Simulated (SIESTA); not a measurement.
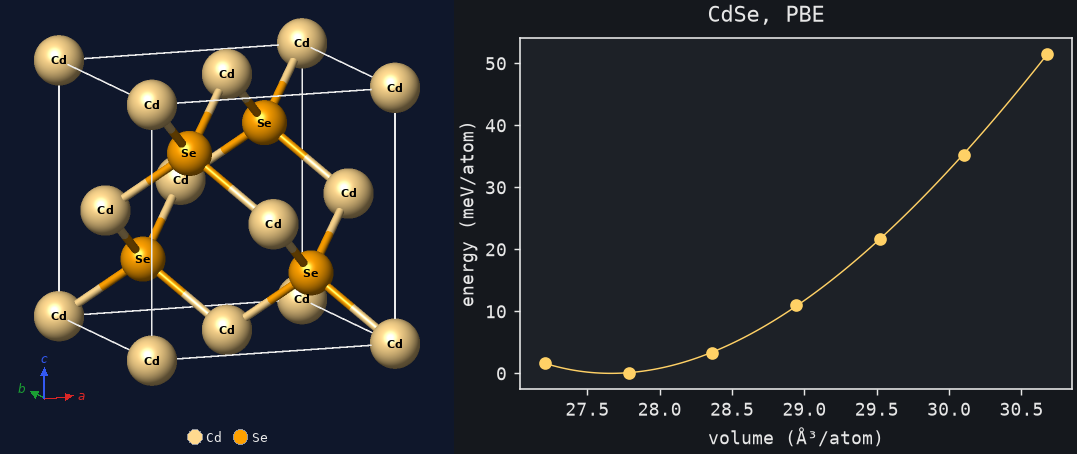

Plotted: energy against volume for CdSe, space group F-43m (No. 216). The conventional cell is drawn beside the plot.

Starting cell:
```
Cd Se
1.0
     0.00000    3.07027    3.07027
     3.07027    0.00000    3.07027
     3.07027    3.07027    0.00000
Cd Se
1 1
Cartesian
  0.0000 0.0000 0.0000
  1.5351 1.5351 1.5351
```

Method: DFT in numerical atomic orbitals with pseudopotentials, no spin polarisation; energies at scaled volumes of the given cell, shape and fractions fixed, counted from the fit's minimum, third-order Birch-Murnaghan fit (SIESTA 5.4.2). Level: PBE.

k mesh 8×8×8; occupations Fermi–Dirac; smearing width 0.05 eV; potentials PseudoDojo 0.4 standard NC; program settings basis DZ, mesh cutoff 800 Ry.

Question: How stiff is the solid, and where is its volume at rest?

Answer: A third-order Birch–Murnaghan fit gives V0 = 27.66 Å³/atom, B0 = 66.1 GPa.

Caveats: basis lacks empty p and d shells; basis without polarisation orbitals.

Time and hardware: the PBE equation of state behind this (2 atoms in its input) needed 45 s (wall time) on one thread of Arm Neoverse V1. The host was shared with other jobs.
